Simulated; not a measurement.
AlNi: geometry relaxation

- system: AlNi (2 atoms in the cell)
- method: DFT PBEsol, scalar-relativistic, plane waves, PAW, no spin polarisation

The structure derives from a Materials Project entry. It belongs to a series of runs on one base structure; here: cell and atoms relaxed tightly for response.

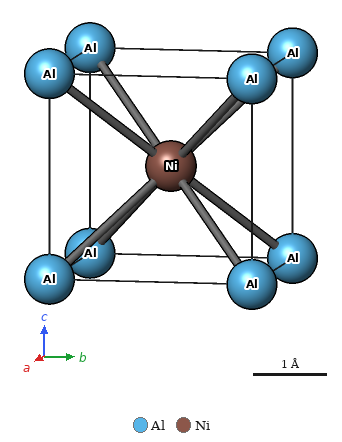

Fig. 1: The starting structure (ball-and-stick view of the cell of the calculation, seen slightly off an axis). Near neighbours in the crystal (not all of them lie inside the picture): Al has 8 Ni at 2.48 Å; Ni has 8 Al at 2.48 Å.

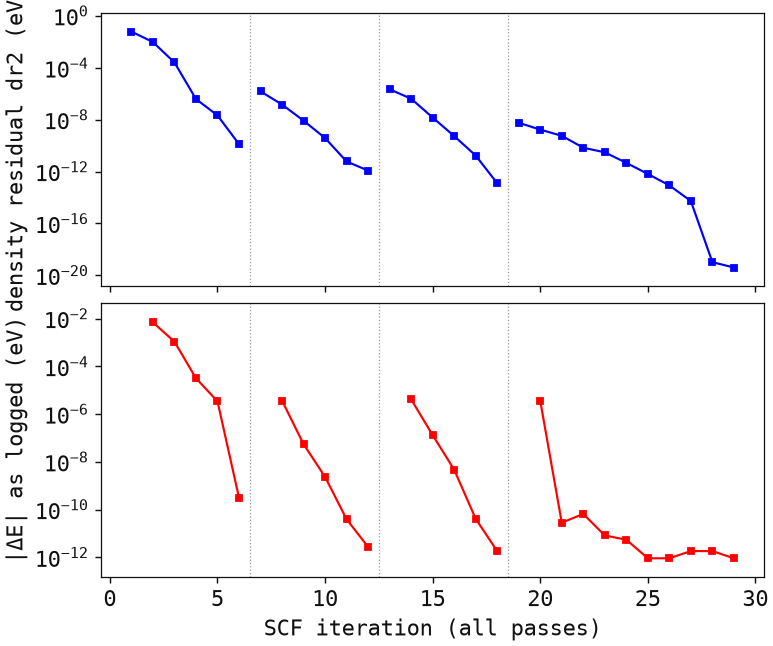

Fig. 2: Convergence of the self-consistent field: density residual dr2 and size of the energy change against the SCF iteration. The dotted lines part the SCF passes of the relaxation: geometry steps, rejected trials and re-solves on a re-selected basis. The passes take 6, 6, 6 and 11 iterations.

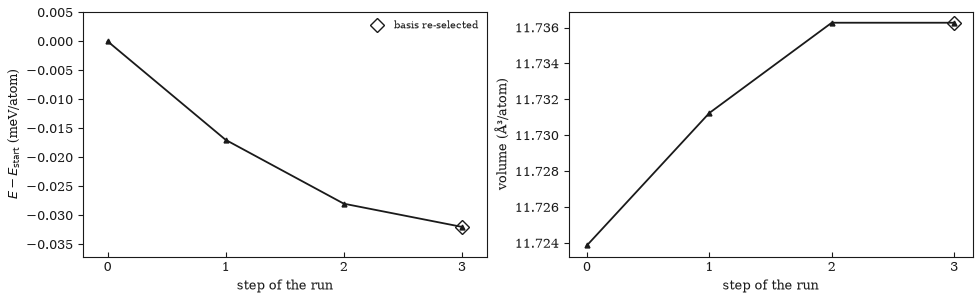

Fig. 3: Progress of the relaxation, step by step (the first geometry is step 0 here and step 1 in the log). The energy falls by next to nothing (0.0 meV per atom) in 2 geometry steps. All forces vanish by symmetry, so only the cell relaxes. Pressure: 0.19 GPa at the start and 0.00 GPa at the end. No atom moves by more than 0.005 Å relative to the cell. The volume changes by +0.1 %, with a = b 2.859 → 2.863 Å (+0.2 %), c 2.869 → 2.863 Å (−0.2 %). The space group (tolerance 0.01 Å) goes from P4/mmm (No. 123) to Pm-3m (No. 221). A last SCF at the same geometry on a re-selected plane-wave basis shifts the energy by next to nothing (0.0 meV per atom). (Atoms are counted from 1 in the order of the input.)

The input that produced these results follows, with the program's output.

### Input
```yaml
crystal:
  lattice:
    - [2.021328087, -2.0213497881, 0.0]
    - [2.021328087, 2.0213497881, 0.0]
    - [0.0, 0.0, 2.8694088108]
  atoms:
    - { symbol: Al, position: [0.0, 0.0, 0.0] }
    - { symbol: Ni, position: [0.5, 0.5, 0.5] }
basis:
  ecutwfc: 420
kpoints:
  mp_grid: { grid: [16, 16, 16] }
hamiltonian:
  xc: pbesol
scf:
  occupations: { method: fermi_dirac, width: 0.15 }
output:
  forces: true
  stress: true
  eigenvalues: true
relax:
  adjacent_minimum: "off"
  f_tol: 0.001
  max_steps: 60
  cell: { stress_tol: 0.01 }
```

Run as:
```bash
dft run input.yaml --threads 2 --pin off --max-ram 6144MiB --backend cpu --events-out ev --progress --plain --runs-dir out
```

### Output
```
Warning: 8 symmetry operations that the atoms keep within the bar at which the run's group was sought (crystal.symmetry.tolerance 1.0e-5, or twice it) were not taken beside the 8 unitary ones that the detection took (of a slab, those that keep its plane). If the more symmetric cell is meant, write the vectors of crystal.lattice to more decimals, or, with the positions in fractional coordinates, give it by lengths and angles (which lays the cell in the standard orientation, to which the deck's other Cartesian keys then refer), with the lengths that are meant to be equal typed equal, the angles likewise, and each angle that the symmetry fixes typed at its exact value (of a frozen-density pass: in the run whose state it reads). The detection then takes those 8 too, where the atoms keep them as a group. The lattice (crystal.lattice as typed, or as saved on a frozen-density pass laid at its state's geometry) misses each of them by more than the tolerance, the farthest off changing a squared length by the fraction 2.1e-5. The run does not impose them: its cell is that one, or, where this deck is also told that its lattice was moved onto its group, that cell laid onto the operations that were taken. If the cell is strained on purpose, what lies past the tolerance is rightly left out.
Engine: dft, x86_64-unknown-linux-gnu
Pseudopotentials: kind: paw
Pseudopotential: Al, paw, valence charge 3, recommended cutoff 420 eV (normal), Al.paw
Pseudopotential: Ni, paw, valence charge 18, recommended cutoff 420 eV (normal), Ni.paw
Functional definition: PBEsol
  exchange = pbesol_x
  correlation = pbesol_c
Crystal: 2 atoms, lattice volume = 23.448 Å³
Basis set: ecut = 420 eV, 461 PW (Γ), exchange–correlation on 40×40×40 points (8 copies of the dense FFT grid, shifted against one another)
Bands: 15, of which v1, the nominal top of the filled ones, is band 11 counted from 1 (10 counted from 0)
Symmetry: 8 space group operations
Space group: Cmmm (ITA 65), of the structure as read, at distance tolerance 2.9e-5 Å
k-points: 657 of 4096
Non-local potential: Al, projectors of the file, l = 0: 2, l = 1: 2, l = 2: 1
Non-local potential: Ni, projectors of the file, l = 0: 3, l = 1: 2, l = 2: 3, l = 3: 1
PAW form: soft (Blöchl's): semilocal exchange-correlation on the pseudo side does not see the compensation charge
PAW frozen core: Al, regenerated for the run's functional, and the local potential with it (the file was generated under x = pbe(κ = 0.804, μ = 0.2195149727645171), c = pbe(β = 0.06672455060314922))
PAW frozen core: Ni, regenerated for the run's functional, and the local potential with it (the file was generated under x = pbe(κ = 0.804, μ = 0.2195149727645171), c = pbe(β = 0.06672455060314922))
PAW one-centre angular grid: Al, 110 points (default); XC on 64 Gauss nodes
PAW one-centre angular grid: Ni, 590 points (default); XC on 64 Gauss nodes
Initial density: superposition of atomic densities (neutral atoms: chi_scale 0, normalization atom), corrected by the library's trained network
Initial wavefunctions: pseudopotential atomic-orbital guess
Functional: x = pbesol(κ = 0.804, μ = 0.12345679012345678), c = pbesol(β = 0.046)
SCF iter   1: F=—  HF=-6330.902192 eV  |F-HF|=—  |Δ(HF+E_count)|=         —  Δρ=2.08e-2  dr2=6.01e-2  ethr=1.77e-3  ⟨swp⟩=4.4  Hψ=44211  notcnv=0
preconditioner: auto → none  [metal: Δε(μ)=0.023 eV  Ē_g=9.770 eV  σ=0.150 eV  W_gap=0.04  n_scr=6 (ndim 8)  ℏωp=27.6 eV  f_vac=0.000  D(μ)=0.87/eV (n_scr^D=6)  sad-step TF]
SCF iter   2: F=—  HF=-6330.895275 eV  |F-HF|=—  |Δ(HF+E_count)|=   6.92e-3  Δρ=7.61e-3  dr2=9.33e-3  ethr=2.86e-4  ⟨swp⟩=1.7  Hψ=15880  notcnv=0  defer=3
SCF iter   3: F=—  HF=-6330.894203 eV  |F-HF|=—  |Δ(HF+E_count)|=   1.07e-3  Δρ=1.20e-3  dr2=2.51e-4  ethr=4.44e-5  ⟨swp⟩=1.0  Hψ=9856  notcnv=0  defer=3
SCF iter   4: F=—  HF=-6330.894172 eV  |F-HF|=—  |Δ(HF+E_count)|=   3.16e-5  Δρ=8.57e-5  dr2=3.84e-7  ethr=1.20e-6  ⟨swp⟩=1.2  Hψ=10141  notcnv=0  defer=3
SCF iter   5: F=—  HF=-6330.894175 eV  |F-HF|=—  |Δ(HF+E_count)|=   3.41e-6  Δρ=1.10e-5  dr2=2.09e-8  ethr=1.83e-9  ⟨swp⟩=2.0  Hψ=16647  notcnv=0  defer=3
SCF iter   6: F=-6330.894175 eV  HF=-6330.894175 eV  |F-HF|=1.24e-10  |Δ(HF+E_count)|=  3.13e-10  Δρ=8.41e-7  dr2=1.29e-10  ethr=9.95e-11  ⟨swp⟩=2.2  Hψ=29726  notcnv=0
SCF 1 converged in 6 iterations: F = -6330.894175 eV  dr2 = 1.29e-10
  greatest PAW one-centre occupation: 1.001 electrons in one spin orbital (limit 2), on the Ni atom at site 1 (counted from 0), in its partial waves of l = 1
relax step   1: F+E_penalty+E_count = -6330.89417502 eV  Δ(F+E_penalty+E_count) = +0.000e0 eV  max|allowed force component| = 6.449e-29 eV/Å  Δτ_max = 0.0000 Å  P = +0.185 GPa  Ω = 23.448 Å³  (6 SCF iters, dr2 threshold 1.00e-7 eV, accepted)
Crystal: 2 atoms, lattice volume = 23.462 Å³
Initial density: handed on by an earlier stage of this run
Initial wavefunctions: those handed on with the density
iter 1 solved again at ethr=8.12e-9 eV; its pass at ethr=3.10e-3 eV (dr2=1.71e-6 eV) is discarded
SCF iter   1: F=—  HF=-6330.894213 eV  |F-HF|=—  |Δ(HF+E_count)|=         —  Δρ=1.33e-4  dr2=1.49e-6  ethr=8.12e-9  ⟨swp⟩=2.5  Hψ=56755  notcnv=0
preconditioner: auto → none  [metal: Δε(μ)=0.022 eV  Ē_g=9.830 eV  σ=0.150 eV  W_gap=0.04  n_scr=6 (ndim 8)  ℏωp=27.6 eV  f_vac=0.000  D(μ)=0.83/eV (n_scr^D=6)]
iter 2 did not close the SCF: its close was put off for the readings that it lacked (scf_convergence_deferred on its scf_iter line)
SCF iter   2: F=-6330.894209 eV  HF=-6330.894209 eV  |F-HF|=8.28e-8  |Δ(HF+E_count)|=   3.63e-6  Δρ=5.10e-5  dr2=1.44e-7  ethr=7.08e-9  ⟨swp⟩=1.9  Hψ=13644  notcnv=0
iter 3 did not close the SCF: its close was put off for the readings that it lacked (scf_convergence_deferred on its scf_iter line)
SCF iter   3: F=-6330.894209 eV  HF=-6330.894209 eV  |F-HF|=9.16e-9  |Δ(HF+E_count)|=   5.49e-8  Δρ=9.80e-6  dr2=8.26e-9  ethr=6.84e-10  ⟨swp⟩=1.0  Hψ=9990  notcnv=0
iter 4 did not close the SCF: its close was put off for the readings that it lacked (scf_convergence_deferred on its scf_iter line)
SCF iter   4: F=-6330.894209 eV  HF=-6330.894209 eV  |F-HF|=2.66e-10  |Δ(HF+E_count)|=   2.33e-9  Δρ=1.54e-6  dr2=3.78e-10  ethr=3.93e-11  ⟨swp⟩=2.4  Hψ=15278  notcnv=0
iter 5 did not close the SCF: its close was put off for the readings that it lacked (scf_convergence_deferred on its scf_iter line)
SCF iter   5: F=-6330.894209 eV  HF=-6330.894209 eV  |F-HF|=3.64e-12  |Δ(HF+E_count)|=  3.91e-11  Δρ=1.52e-7  dr2=5.93e-12  ethr=1.80e-12  ⟨swp⟩=1.2  Hψ=10575  notcnv=0
SCF iter   6: F=-6330.894209 eV  HF=-6330.894209 eV  |F-HF|=9.09e-13  |Δ(HF+E_count)|=  2.73e-12  Δρ=6.98e-8  dr2=1.18e-12  ethr=1.00e-12  ⟨swp⟩=1.3  Hψ=22511  notcnv=0
SCF 2 converged in 6 iterations: F = -6330.894209 eV  dr2 = 1.18e-12
relax step   2: F+E_penalty+E_count = -6330.89420937 eV  Δ(F+E_penalty+E_count) = -3.435e-5 eV  max|allowed force component| = 6.409e-30 eV/Å  Δτ_max = 0.0000 Å  P = +0.076 GPa  Ω = 23.462 Å³  energy of the carried Pulay correction = -5.511e-6 eV  (6 SCF iters, dr2 threshold 1.95e-7 eV, accepted)
Crystal: 2 atoms, lattice volume = 23.473 Å³
iter 1 solved again at ethr=1.61e-8 eV; its pass at ethr=3.10e-3 eV (dr2=3.39e-6 eV) is discarded
SCF iter   1: F=—  HF=-6330.894235 eV  |F-HF|=—  |Δ(HF+E_count)|=         —  Δρ=2.16e-4  dr2=2.17e-6  ethr=1.61e-8  ⟨swp⟩=3.2  Hψ=59841  notcnv=0
preconditioner: auto → none  [metal: Δε(μ)=0.018 eV  Ē_g=9.826 eV  σ=0.150 eV  W_gap=0.03  n_scr=6 (ndim 8)  ℏωp=27.6 eV  f_vac=0.000  D(μ)=0.83/eV (n_scr^D=6)]
SCF iter   2: F=—  HF=-6330.894231 eV  |F-HF|=—  |Δ(HF+E_count)|=   4.12e-6  Δρ=9.95e-5  dr2=4.03e-7  ethr=1.04e-8  ⟨swp⟩=1.0  Hψ=9855  notcnv=0
iter 3 did not close the SCF: its close was put off for the readings that it lacked (scf_convergence_deferred on its scf_iter line)
SCF iter   3: F=-6330.894231 eV  HF=-6330.894231 eV  |F-HF|=2.00e-8  |Δ(HF+E_count)|=   1.31e-7  Δρ=1.20e-5  dr2=1.44e-8  ethr=1.92e-9  ⟨swp⟩=1.0  Hψ=9857  notcnv=0
iter 4 did not close the SCF: its close was put off for the readings that it lacked (scf_convergence_deferred on its scf_iter line)
SCF iter   4: F=-6330.894231 eV  HF=-6330.894231 eV  |F-HF|=3.79e-10  |Δ(HF+E_count)|=   4.67e-9  Δρ=1.78e-6  dr2=5.39e-10  ethr=6.87e-11  ⟨swp⟩=2.2  Hψ=15860  notcnv=0
iter 5 did not close the SCF: its close was put off for the readings that it lacked (scf_convergence_deferred on its scf_iter line)
SCF iter   5: F=-6330.894231 eV  HF=-6330.894231 eV  |F-HF|=1.64e-11  |Δ(HF+E_count)|=  4.09e-11  Δρ=3.86e-7  dr2=1.70e-11  ethr=2.57e-12  ⟨swp⟩=1.0  Hψ=9871  notcnv=0
SCF iter   6: F=-6330.894231 eV  HF=-6330.894231 eV  |F-HF|=9.09e-13  |Δ(HF+E_count)|=  1.82e-12  Δρ=2.46e-8  dr2=1.25e-13  ethr=1.00e-12  ⟨swp⟩=1.4  Hψ=22637  notcnv=0
SCF 3 converged in 6 iterations: F = -6330.894231 eV  dr2 = 1.25e-13
relax step   3: F+E_penalty+E_count = -6330.89423083 eV  Δ(F+E_penalty+E_count) = -2.145e-5 eV  max|allowed force component| = 1.262e-29 eV/Å  Δτ_max = 0.0000 Å  P = +0.001 GPa  Ω = 23.473 Å³  energy of the carried Pulay correction = -9.260e-6 eV  (6 SCF iters, dr2 threshold 4.80e-8 eV, accepted)
Initial wavefunctions: pseudopotential atomic-orbital guess (no wavefunctions were taken with the density)
iter 1 solved again at ethr=4.96e-9 eV; its pass at ethr=3.10e-3 eV (dr2=1.04e-6 eV) is discarded
SCF iter   1: F=—  HF=-6330.894242 eV  |F-HF|=—  |Δ(HF+E_count)|=         —  Δρ=6.18e-6  dr2=5.73e-9  ethr=4.96e-9  ⟨swp⟩=3.1  Hψ=75646  notcnv=0
preconditioner: auto → none  [metal: Δε(μ)=0.018 eV  Ē_g=9.825 eV  σ=0.150 eV  W_gap=0.03  n_scr=6 (ndim 8)  ℏωp=27.6 eV  f_vac=0.000  D(μ)=0.83/eV (n_scr^D=6)]
SCF iter   2: F=—  HF=-6330.894239 eV  |F-HF|=—  |Δ(HF+E_count)|=   3.57e-6  Δρ=3.09e-6  dr2=1.68e-9  ethr=2.73e-11  ⟨swp⟩=2.0  Hψ=16746  notcnv=0
SCF iter   3: F=—  HF=-6330.894239 eV  |F-HF|=—  |Δ(HF+E_count)|=  2.82e-11  Δρ=1.87e-6  dr2=5.64e-10  ethr=8.02e-12  ⟨swp⟩=1.0  Hψ=9855  notcnv=0
SCF iter   4: F=—  HF=-6330.894239 eV  |F-HF|=—  |Δ(HF+E_count)|=  6.55e-11  Δρ=4.71e-7  dr2=6.81e-11  ethr=2.69e-12  ⟨swp⟩=2.3  Hψ=12772  notcnv=0
SCF iter   5: F=—  HF=-6330.894239 eV  |F-HF|=—  |Δ(HF+E_count)|=  8.19e-12  Δρ=3.52e-7  dr2=3.01e-11  ethr=3.25e-13 (applied; sched 1.00e-12)  ⟨swp⟩=1.0  Hψ=9855  notcnv=0
SCF iter   6: F=—  HF=-6330.894239 eV  |F-HF|=—  |Δ(HF+E_count)|=  5.46e-12  Δρ=1.40e-7  dr2=4.66e-12  ethr=1.43e-13 (applied; sched 1.00e-12)  ⟨swp⟩=1.0  Hψ=9858  notcnv=0
iter 7 did not close the SCF: its close was put off for the readings that it lacked (scf_convergence_deferred on its scf_iter line)
SCF iter   7: F=-6330.894239 eV  HF=-6330.894239 eV  |F-HF|=0.00e0  |Δ(HF+E_count)|=  9.09e-13  Δρ=5.36e-8  dr2=6.50e-13  ethr=2.22e-14 (applied; sched 1.00e-12)  ⟨swp⟩=1.0  Hψ=9858  notcnv=0
iter 8 did not close the SCF: its close was put off for the readings that it lacked (scf_convergence_deferred on its scf_iter line)
SCF iter   8: F=-6330.894239 eV  HF=-6330.894239 eV  |F-HF|=9.09e-13  |Δ(HF+E_count)|=  9.09e-13  Δρ=1.93e-8  dr2=8.53e-14  ethr=3.81e-15 (applied; sched 1.00e-12)  ⟨swp⟩=1.0  Hψ=9858  notcnv=0
iter 9 did not close the SCF: its close was put off for the readings that it lacked (scf_convergence_deferred on its scf_iter line)
SCF iter   9: F=-6330.894239 eV  HF=-6330.894239 eV  |F-HF|=1.82e-12  |Δ(HF+E_count)|=  1.82e-12  Δρ=4.83e-9  dr2=5.32e-15  ethr=3.81e-15 (applied; sched 1.00e-12)  ⟨swp⟩=1.0  Hψ=9855  notcnv=0
iter 10 did not close the SCF: its close was put off for the readings that it lacked (scf_convergence_deferred on its scf_iter line)
SCF iter  10: F=-6330.894239 eV  HF=-6330.894239 eV  |F-HF|=9.09e-13  |Δ(HF+E_count)|=  1.82e-12  Δρ=4.71e-11  dr2=1.04e-19  ethr=3.81e-15 (applied; sched 1.00e-12)  ⟨swp⟩=1.0  Hψ=9855  notcnv=0
SCF iter  11: F=-6330.894239 eV  HF=-6330.894239 eV  |F-HF|=9.09e-13  |Δ(HF+E_count)|=  9.09e-13  Δρ=1.76e-11  dr2=4.02e-20  ethr=1.00e-12  ⟨swp⟩=1.8  Hψ=22911  notcnv=0
SCF 4 converged in 11 iterations: F = -6330.894239 eV  dr2 = 4.02e-20
relax step   4: F+E_penalty+E_count = -6330.89423876 eV  Δ(F+E_penalty+E_count) = -7.936e-6 eV  max|allowed force component| = 1.282e-29 eV/Å  Δτ_max = 0.0000 Å  P = +0.002 GPa  Ω = 23.473 Å³  stress off target by 2.22e-3 GPa  SCF on the basis re-selected at this cell (its energy is not comparable with the rows above)  (11 SCF iters)
basis re-selected at this cell: Δ(F+E_penalty+E_count) = -7.936e-6 eV, ΔP = +0.001 GPa vs the last step (what re-selecting the basis moved, of the pressure what is left beyond the Pulay correction that the steps carried, after the strain that the cell walked since its last selection, with what the two solves' SCF thresholds leave and, on support functions, any second-order correction that the steps lacked; it is no measure of the basis error at this ecutwfc). This SCF's stress stands 2.22e-3 GPa from its target on what of the cell is left free (relax.cell.stress_tol is 1.00e-2 GPa) and its largest allowed force component is 1.28e-29 eV/Å (relax.f_tol is 1.00e-3 eV/Å): within both
SCF converged after 11 iterations
Free energy (F): -6330.894239 eV
Harris-Foulkes:  -6330.894239 eV  (|F-HF|=9.09e-13)
Internal energy: -6330.831688 eV  (E = F + TS)
E sigma→0 (E₀):  -6330.862963 eV
Entropy (-TS):   -0.062551 eV (-31.275 meV/atom)
Fermi energy:    14.194094 eV
--- Per-component energies (eV) ---
  E_band       = -332.106244
  E_kinetic    = 312.052112
  E_local      = -4420.010059  (includes V_loc(G=0)·N_el)
  E_nonlocal   = 648.622571
  E_hartree    = 1900.511815
  E_xc         = -125.895840
  E_vxc        = -141.126493  (∫ρ·V_xc dr)
  E_paw        = -2052.699993  (= ΣΔE_a)
  E_vpaw       = -532.668398  (= ΣTr[D̂ρ^β])
  E_aug_tail   = 0.000394  (compensation charges beyond the density's cutoff)
  E_ewald      = -2593.629115
  E_core_change = 0.216428  (= ΣΔE_core)
  E_smearing   = -0.062551  (= −TS)
  E_closure    = 0.000000  (closes the sum)
  Σ components = -6330.894239   (vs F -6330.894239, Δ=0.00e0)
--- Forces (eV/Å), atoms counted from 1 ---
  atom   1  Al     0.00000000     0.00000000     0.00000000
  atom   2  Ni    -0.00000000    -0.00000000     0.00000000
  max |Σ_I F_I| component: 2.48e-29 eV/Å
--- Stress (GPa, compression-positive) ---
        0.002061      -0.000000      -0.000000
       -0.000000       0.002218       0.000000
       -0.000000       0.000000       0.001556
  P = ⅓ Tr σ = 0.0019 GPa (0.019 kbar)
--- Band table (eV; the first three rows and the last of 657) ---
  k-point 0: bands = ["-88.8860", "-49.4335", "-49.4335", "-49.4335", "2.8787", "10.8257", "10.8257", "12.5885", "12.5885", "12.5885", "19.7212", "19.7214", "19.7214", "22.3447", "22.3447"]
  k-point 1: bands = ["-88.8859", "-49.4345", "-49.4335", "-49.4335", "2.9517", "10.8210", "10.8433", "12.5558", "12.5558", "12.5920", "18.9237", "19.8180", "19.8181", "22.3475", "23.0705"]
  k-point 2: bands = ["-88.8857", "-49.4372", "-49.4333", "-49.4333", "3.1697", "10.7928", "10.8937", "12.4656", "12.4656", "12.6019", "17.5322", "20.1005", "20.1005", "22.3555", "24.2153"]
  k-point 656: bands = ["-88.8813", "-49.4541", "-49.4541", "-49.4541", "9.9648", "9.9648", "9.9648", "13.1624", "13.1625", "16.1012", "16.1012", "16.1012", "18.0467", "18.7302", "18.7302"]
--- Relaxed structure (3 steps of the walk, 3 accepted, 1 SCFs on fresh bases) ---
  F+E_penalty+E_count = -6330.89423876 eV   max|allowed force component| = 1.282e-29 eV/Å   (the final SCF, on the basis selected at the relaxed cell)
  cell:  # Å, volume = 23.4725 Å³
    - [2.0245910915878698, -2.0245898496036427, 1.7749557748443753e-32]
    - [2.0245910915878698, 2.0245898496036427, 1.802158456482708e-32]
    - [2.5389750329551524e-32, 1.9307794927415608e-34, 2.8632259366559873]
  atoms:
    - { symbol: Al, position: [1.9045616709639042e-37, 1.9045616709639042e-37, -7.734461976973306e-36] }
    - { symbol: Ni, position: [0.5, 0.5, 0.5] }
```

### Trajectory as extended XYZ (Å, eV, eV/Å), 4 frames, from step=1 to step=4
```
2
Lattice="2.0213 -2.0213 0.0000 2.0213 2.0213 0.0000 0.0000 0.0000 2.8694" Properties=species:S:1:pos:R:3:forces:R:3 step=1 energy=-6330.89418 pressure_GPa=0.19
Al    0.0000    0.0000    0.0000    0.0000   0.0000   0.0000
Ni    2.0213    0.0000    1.4347    0.0000   0.0000   0.0000
2
Lattice="2.0226 -2.0226 0.0000 2.0226 2.0226 0.0000 0.0000 0.0000 2.8677" Properties=species:S:1:pos:R:3:forces:R:3 step=2 energy=-6330.89421 pressure_GPa=0.08
Al    0.0000    0.0000    0.0000    0.0000   0.0000   0.0000
Ni    2.0226    0.0000    1.4338    0.0000   0.0000   0.0000
2
Lattice="2.0246 -2.0246 0.0000 2.0246 2.0246 0.0000 0.0000 0.0000 2.8632" Properties=species:S:1:pos:R:3:forces:R:3 step=3 energy=-6330.89423 pressure_GPa=0.00
Al    0.0000    0.0000    0.0000    0.0000   0.0000   0.0000
Ni    2.0246    0.0000    1.4316    0.0000   0.0000   0.0000
2
Lattice="2.0246 -2.0246 0.0000 2.0246 2.0246 0.0000 0.0000 0.0000 2.8632" Properties=species:S:1:pos:R:3:forces:R:3 step=4 energy=-6330.89424 pressure_GPa=0.00
Al    0.0000    0.0000    0.0000    0.0000   0.0000   0.0000
Ni    2.0246    0.0000    1.4316    0.0000   0.0000   0.0000
```

### Summary

```tsv
quantity	value
outcome	converged
space group (tolerance 0.01 Å)	P4/mmm (123) → Pm-3m (221)
electrons treated	21
free energy	−6330.8942 eV
Fermi energy	14.194 eV
gap on the k-point mesh	none (metallic)
pressure	0.00 GPa
final volume	23.47 Å³
largest force (length of the vector) at the end	under 0.001 eV/Å
final cell	a = 2.863 Å, b = 2.863 Å, c = 2.863 Å, α = 90.00°, β = 90.00°, γ = 90.00°
hardware	2 threads of AMD EPYC (Zen 3), 32 GiB of memory available, shared host
wall time	23 s (CPU time 46 s)
peak memory	0.57 GiB
```

### Remarks

Results for this metal are sensitive to the k-point mesh. The program warns: near-symmetries of the structure were not used. The run has no spin polarisation, so a magnetic state may lie lower.
